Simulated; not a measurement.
# Si2TeH6: one molecule under many settings

Aim: run Si2TeH6 under a spread of inputs, and see what each costs and gives.

Method: the settings change from run to run; program: unnamed code, Gaussian basis.

## (1) The relaxed structure

An earlier PBE0-D4 in a triple-zeta def2 set relaxation fixed the geometry. Te takes a core potential in def2 sets; no spin-orbit term is included.

SMILES `[SiH3][SiH2][TeH]`, 9 atoms, charge 0, spin multiplicity 1.

Atoms are counted from 1 here; the program's logs count them from 0.

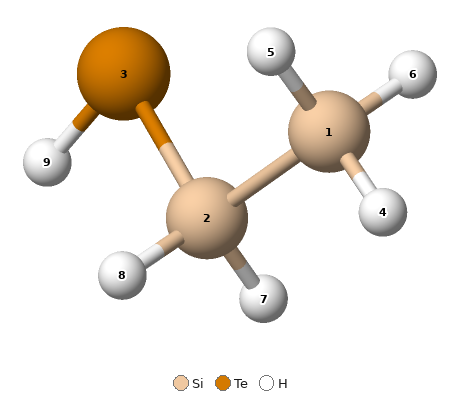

The geometry (silicon light orange, tellurium orange, hydrogen white); atoms are numbered from 1 in the order of the file.

## (2) r2SCAN/STO-3G

This run has charge +1, multiplicity 2, atoms shaken by 0.08 Å.

File in.yaml:

```yaml
crystal:
  periodic: [false, false, false]
  atoms:
    - {symbol: Si, position_ang: [-0.728908, 1.094494, -1.035611]}
    - {symbol: Si, position_ang: [0.365618, -0.695379, 0.090154]}
    - {symbol: Te, position_ang: [1.394980, 0.071804, 2.276472]}
    - {symbol: H, position_ang: [-1.404255, 0.550968, -2.370457]}
    - {symbol: H, position_ang: [0.435048, 1.884260, -1.402882]}
    - {symbol: H, position_ang: [-1.880405, 1.624249, -0.140752]}
    - {symbol: H, position_ang: [-1.048672, -1.682329, 0.538151]}
    - {symbol: H, position_ang: [1.149104, -1.527337, -0.755698]}
    - {symbol: H, position_ang: [1.876784, -1.422770, 2.661263]}
basis:
  gaussian: {orbitals: STO-3G}
total_charge: 1
magnetization: {spin_polarized: true, initial_magnetization: 1}
hamiltonian: {xc: {name: r2SCAN}}
output: {forces: true}
```

Run with:

```
dft run in.yaml --threads 2 --pin off --events-out ev --progress --plain --max-ram 4352MiB
```

The program printed:

```text
Functional definition: r2SCAN
  name "r2SCAN"
  cite "Furness, Kaplan, Ning, Perdew & Sun, J. Phys. Chem. Lett. 11, 8208 (2020) doi:10.1021/acs.jpclett.0c02405"
  cite "Furness, Kaplan, Ning, Perdew & Sun, J. Phys. Chem. Lett. 11, 9248 (2020) doi:10.1021/acs.jpclett.0c03077"
  parent r2scan
  parameter k0 = 0.174
  parameter k1 = 0.065
  parameter a1 = 4.9479
  exchange = r2scan_x(k0 = k0, k1 = k1, a1 = a1)
  correlation = r2scan_c
553 factors; integrals over basis functions are off by at most 4.1e-5 eV
mean field evaluation 1: about -193879.8912 eV, gradient 1.1e1 eV
mean field evaluation 2: about -193879.3140 eV, gradient 1.1e1 eV
mean field evaluation 4: about -193880.8505 eV, gradient 1.1e0 eV
mean field evaluation 8: about -193880.7793 eV, gradient 9.1e-2 eV
mean field evaluation 16: about -193880.7795 eV, gradient 4.4e-5 eV
mean field -193880.77948238 eV, -7124.9872288650 hartree, gradient 4.4e-5 eV, S^2 0.756820; 1 other end points of the search recorded, 0 dependent functions left out
the calculation of the forces begins
reference -193880.77949038 eV, -7124.9872291590 hartree; 43, 42 occupied and 8, 9 virtual orbitals, 553 factors
Total energy: -193880.77949038 eV, -7124.9872291590 hartree
Atom 0 at    -0.728908     1.094494    -1.035611 Å, force    -1.897148    -1.522273    -0.994016 eV/Å
Atom 1 at     0.365618    -0.695379     0.090154 Å, force    -5.412148    -0.286407    -0.167624 eV/Å
Atom 2 at     1.394980     0.071804     2.276472 Å, force    -0.412617     0.609496    -0.247784 eV/Å
Atom 3 at    -1.404255     0.550968    -2.370457 Å, force     1.330637     0.735708     2.432627 eV/Å
Atom 4 at     0.435048     1.884260    -1.402882 Å, force    -0.408119     0.532934     0.213493 eV/Å
Atom 5 at    -1.880405     1.624249    -0.140752 Å, force     1.983105    -0.406211    -1.078930 eV/Å
Atom 6 at    -1.048672    -1.682329     0.538151 Å, force     3.205940     2.005869    -0.561417 eV/Å
Atom 7 at     1.149104    -1.527337    -0.755698 Å, force     0.983222    -0.650846     0.057321 eV/Å
Atom 8 at     1.876784    -1.422770     2.661263 Å, force     0.627128    -1.018271     0.346331 eV/Å
Dipole moment:    -0.021079    -0.428246    -0.223930 e Å
```

Wall time 4.9 s (2 threads of Arm Neoverse V1, shared host).

Largest force 5.422 eV/Å, ⟨S²⟩ 0.757.

## (3) BHLYP/def2-SVPD

Set apart from the defaults: atoms shaken by 0.15 Å, D4 dispersion, the search for lower states set to light.

File in.yaml:

```yaml
crystal:
  periodic: [false, false, false]
  atoms:
    - {symbol: Si, position_ang: [-0.842320, 1.065508, -1.037778]}
    - {symbol: Si, position_ang: [0.087768, -0.760040, 0.251034]}
    - {symbol: Te, position_ang: [1.170373, 0.334234, 2.196797]}
    - {symbol: H, position_ang: [-1.532001, 0.673937, -2.107987]}
    - {symbol: H, position_ang: [0.292529, 1.662745, -1.312620]}
    - {symbol: H, position_ang: [-1.921506, 1.840239, -0.106018]}
    - {symbol: H, position_ang: [-0.939227, -1.798630, 0.329081]}
    - {symbol: H, position_ang: [1.095788, -1.621788, -0.707780]}
    - {symbol: H, position_ang: [1.687661, -1.484962, 2.470206]}
basis:
  gaussian: {orbitals: def2-SVPD}
hamiltonian: {xc: {name: BHLYP}, dispersion: d4}
scf: {lower_state_search: light}
output: {forces: true}
```

Launched as before.

The program printed:

```text
Functional definition: BHLYP
  name "BHLYP"
  cite "Becke, J. Chem. Phys. 98, 1372 (1993) doi:10.1063/1.464304"
  cite "Becke, Phys. Rev. A 38, 3098 (1988) doi:10.1103/PhysRevA.38.3098"
  cite "Lee, Yang & Parr, Phys. Rev. B 37, 785 (1988) doi:10.1103/PhysRevB.37.785"
  parameter a = 0.5
  exchange = (1 - a)*b88_x + a*exact_x
  correlation = lyp_c
1378 factors; integrals over basis functions are off by at most 1.1e-3 eV
mean field evaluation 1: about -23137.5434 eV, gradient 8.6e0 eV
mean field evaluation 2: about -23137.8832 eV, gradient 3.0e0 eV
mean field evaluation 4: about -23137.9180 eV, gradient 1.0e0 eV
mean field evaluation 8: about -23137.9353 eV, gradient 2.5e-2 eV
mean field evaluation 16: about -23137.9353 eV, gradient 2.1e-5 eV
mean field -23137.93529487 eV, -850.3034386307 hartree, gradient 2.1e-5 eV, S^2 0.000000; 0 other end points of the search recorded, 0 dependent functions left out
the calculation of the forces begins
reference -23137.93551606 eV, -850.3034467591 hartree; 29, 29 occupied and 102, 102 virtual orbitals, 1378 factors
Total energy: -23138.28457645 eV, -850.3162744918 hartree
Atom 0 at    -0.842320     1.065508    -1.037778 Å, force    -2.765717    -1.239300     5.615285 eV/Å
Atom 1 at     0.087768    -0.760040     0.251034 Å, force     0.351008    -0.461108    -2.859174 eV/Å
Atom 2 at     1.170373     0.334234     2.196797 Å, force     0.685786    -3.021522     0.474866 eV/Å
Atom 3 at    -1.532001     0.673937    -2.107987 Å, force    -1.835141    -1.168121    -3.211600 eV/Å
Atom 4 at     0.292529     1.662745    -1.312620 Å, force     3.647808     2.783003    -1.131093 eV/Å
Atom 5 at    -1.921506     1.840239    -0.106018 Å, force     1.530699    -0.638968    -1.032336 eV/Å
Atom 6 at    -0.939227    -1.798630     0.329081 Å, force    -0.376194    -0.176758     0.899375 eV/Å
Atom 7 at     1.095788    -1.621788    -0.707780 Å, force    -0.773791     1.356096     1.257649 eV/Å
Atom 8 at     1.687661    -1.484962     2.470206 Å, force    -0.464458     2.566677    -0.012971 eV/Å
Dipole moment:    -0.013583     0.093478    -0.036571 e Å
```

It took 4.5 s on 2 threads of Arm Neoverse V1, shared host.

Largest force 6.381 eV/Å, dipole 0.49 D.

## (4) HF/def2-TZVPP

This run has a point charge of 0.50 e beside it.

File in.yaml:

```yaml
crystal:
  periodic: [false, false, false]
  atoms:
    - {symbol: Si, position_ang: [-0.717518, 1.026836, -1.013446]}
    - {symbol: Si, position_ang: [0.164634, -0.801544, 0.144900]}
    - {symbol: Te, position_ang: [1.364372, 0.127310, 2.131675]}
    - {symbol: H, position_ang: [-1.455707, 0.559591, -2.217116]}
    - {symbol: H, position_ang: [0.382914, 1.931578, -1.438397]}
    - {symbol: H, position_ang: [-1.649681, 1.778566, -0.132477]}
    - {symbol: H, position_ang: [-0.920816, -1.721012, 0.578885]}
    - {symbol: H, position_ang: [1.105872, -1.564244, -0.717837]}
    - {symbol: H, position_ang: [1.814429, -1.383380, 2.646612]}
basis:
  gaussian: {orbitals: def2-TZVPP, point_charges: [{charge: 0.50, position_ang: [4.602, 0.390, 0.219]}]}
hamiltonian: {xc: {name: HF}}
```

Same command.

The program printed:

```text
Functional definition: HF
  name "HF"
  cite "Fock, Z. Phys. 61, 126 (1930) doi:10.1007/BF01340294"
  parent pbe
  exchange = exact_x
  correlation = 0
1525 factors; their error is unknown
mean field evaluation 1: about -23083.4995 eV, gradient 1.5e1 eV
mean field evaluation 2: about -23084.7992 eV, gradient 5.5e0 eV
mean field evaluation 4: about -23084.9710 eV, gradient 4.3e-1 eV
mean field evaluation 8: about -23086.1007 eV, gradient 2.7e0 eV
mean field evaluation 16: about -23084.6381 eV, gradient 1.5e1 eV
mean field -23086.10615742 eV, -848.3987529604 hartree, gradient 1.5e-5 eV, S^2 0.000000; 0 other end points of the search recorded, 0 dependent functions left out
reference -23086.10615742 eV, -848.3987529604 hartree; 29, 29 occupied and 189, 189 virtual orbitals, 1525 factors
Total energy: -23086.10615742 eV, -848.3987529604 hartree
```

Wall time 3.6 s (2 threads of Arm Neoverse V1, shared host); peak memory 0.59 GiB.

## (5) wPBEh/def2-SVP

Set apart from the defaults: unrestricted orbitals, atoms shaken by 0.03 Å.

File in.yaml:

```yaml
crystal:
  periodic: [false, false, false]
  atoms:
    - {symbol: Si, position_ang: [-0.705748, 1.019371, -1.038309]}
    - {symbol: Si, position_ang: [0.169669, -0.823487, 0.168382]}
    - {symbol: Te, position_ang: [1.372208, 0.193388, 2.186463]}
    - {symbol: H, position_ang: [-1.469887, 0.550163, -2.275644]}
    - {symbol: H, position_ang: [0.394492, 1.980978, -1.418766]}
    - {symbol: H, position_ang: [-1.646177, 1.789397, -0.122803]}
    - {symbol: H, position_ang: [-0.948426, -1.738254, 0.551575]}
    - {symbol: H, position_ang: [1.113982, -1.577691, -0.750889]}
    - {symbol: H, position_ang: [1.862912, -1.374087, 2.672218]}
basis:
  gaussian: {orbitals: def2-SVP}
magnetization: {spin_polarized: true, initial_magnetization: 0}
hamiltonian: {xc: {name: wPBEh}}
output: {forces: true}
```

Same command.

The program printed:

```text
Functional definition: wPBEh
  name "wPBEh"
  cite "Heyd, Scuseria & Ernzerhof, J. Chem. Phys. 118, 8207 (2003) doi:10.1063/1.1564060"
  cite "Krukau, Vydrov, Izmaylov & Scuseria, J. Chem. Phys. 125, 224106 (2006) doi:10.1063/1.2404663"
  cite "Heyd & Scuseria, J. Chem. Phys. 120, 7274 (2004) doi:10.1063/1.1668634"
  cite "Ernzerhof & Perdew, J. Chem. Phys. 109, 3313 (1998) doi:10.1063/1.476928"
  cite "Perdew, Burke & Ernzerhof, Phys. Rev. Lett. 77, 3865 (1996) doi:10.1103/PhysRevLett.77.3865"
  parent pbe
  parameter a = 0.25
  parameter omega = 0.11/bohr
  exchange = wpbe_x - a*pbe_x_sr(omega) + a*exact_x_sr(omega)
  correlation = pbe_c
980 factors; integrals over basis functions are off by at most 9.0e-4 eV
100 factors; integrals over basis functions are off by at most 5.6e-7 eV
mean field evaluation 1: about -23135.1165 eV, gradient 6.7e0 eV
mean field evaluation 2: about -23135.4198 eV, gradient 3.2e0 eV
mean field evaluation 4: about -23135.5172 eV, gradient 3.4e-1 eV
mean field evaluation 8: about -23135.5522 eV, gradient 3.7e-2 eV
mean field -23135.55222254 eV, -850.2158623379 hartree, gradient 5.9e-5 eV, S^2 0.000000; 0 other end points of the search recorded, 0 dependent functions left out
the calculation of the forces begins
reference -23135.55225998 eV, -850.2158637136 hartree; 29, 29 occupied and 63, 63 virtual orbitals, 980 factors
Total energy: -23135.55225998 eV, -850.2158637136 hartree
Atom 0 at    -0.705748     1.019371    -1.038309 Å, force    -0.306557     0.167149     0.059640 eV/Å
Atom 1 at     0.169669    -0.823487     0.168382 Å, force     0.255198     0.324985    -0.322003 eV/Å
Atom 2 at     1.372208     0.193388     2.186463 Å, force    -0.024195    -0.942529    -0.182619 eV/Å
Atom 3 at    -1.469887     0.550163    -2.275644 Å, force     0.307963     0.187888     0.435631 eV/Å
Atom 4 at     0.394492     1.980978    -1.418766 Å, force    -0.156147    -0.251580    -0.028317 eV/Å
Atom 5 at    -1.646177     1.789397    -0.122803 Å, force     0.191334    -0.254396    -0.293754 eV/Å
Atom 6 at    -0.948426    -1.738254     0.551575 Å, force     0.047052    -0.016303     0.107773 eV/Å
Atom 7 at     1.113982    -1.577691    -0.750889 Å, force    -0.159540     0.142119     0.350256 eV/Å
Atom 8 at     1.862912    -1.374087     2.672218 Å, force    -0.155107     0.642666    -0.126606 eV/Å
Dipole moment:    -0.027073    -0.091129    -0.064313 e Å
```

It took 4.3 s on 2 threads of Arm Neoverse V1, shared host.

Largest force 0.960 eV/Å, dipole 0.55 D, ⟨S²⟩ 0.000.

## (6) RPA/def2-mTZVPP

This run has charge +1, multiplicity 2, the search for lower states set to light.

File in.yaml:

```yaml
crystal:
  periodic: [false, false, false]
  atoms:
    - {symbol: Si, position_ang: [-0.717518, 1.026836, -1.013446]}
    - {symbol: Si, position_ang: [0.164634, -0.801544, 0.144900]}
    - {symbol: Te, position_ang: [1.364372, 0.127310, 2.131675]}
    - {symbol: H, position_ang: [-1.455707, 0.559591, -2.217116]}
    - {symbol: H, position_ang: [0.382914, 1.931578, -1.438397]}
    - {symbol: H, position_ang: [-1.649681, 1.778566, -0.132477]}
    - {symbol: H, position_ang: [-0.920816, -1.721012, 0.578885]}
    - {symbol: H, position_ang: [1.105872, -1.564244, -0.717837]}
    - {symbol: H, position_ang: [1.814429, -1.383380, 2.646612]}
basis:
  gaussian: {orbitals: def2-mTZVPP}
total_charge: 1
magnetization: {spin_polarized: true, initial_magnetization: 1}
hamiltonian: {xc: {name: HF}}
correlation: {method: rpa}
scf: {lower_state_search: light}
```

Same command.

The program printed:

```text
Functional definition: HF
  name "HF"
  cite "Fock, Z. Phys. 61, 126 (1930) doi:10.1007/BF01340294"
  parent pbe
  exchange = exact_x
  correlation = 0
1213 factors; integrals over basis functions are off by at most 9.2e-4 eV
mean field evaluation 1: about -23076.0739 eV, gradient 1.2e1 eV
mean field evaluation 2: about -23076.0745 eV, gradient 1.2e1 eV
mean field evaluation 4: about -23077.8246 eV, gradient 1.6e0 eV
mean field evaluation 8: about -23077.8613 eV, gradient 4.9e-4 eV
mean field -23077.86132113 eV, -848.0957608152 hartree, gradient 7.7e-6 eV, S^2 0.763305; 0 other end points of the search recorded, 0 dependent functions left out
14 core orbitals not correlated: weight in the atoms' cores, before any rotation towards them, 1.000 or more for the frozen orbitals, at most 0.000 for the correlated occupied ones
reference -23077.86132113 eV, -848.0957608152 hartree; 15, 14 occupied and 91, 92 virtual orbitals, 1213 factors
Total energy: -23090.18713203 eV, -848.5487260111 hartree
```

Wall time 3.9 s (2 threads of Arm Neoverse V1, shared host).

⟨S²⟩ 0.763.

(Continued in part 2 of 2.)
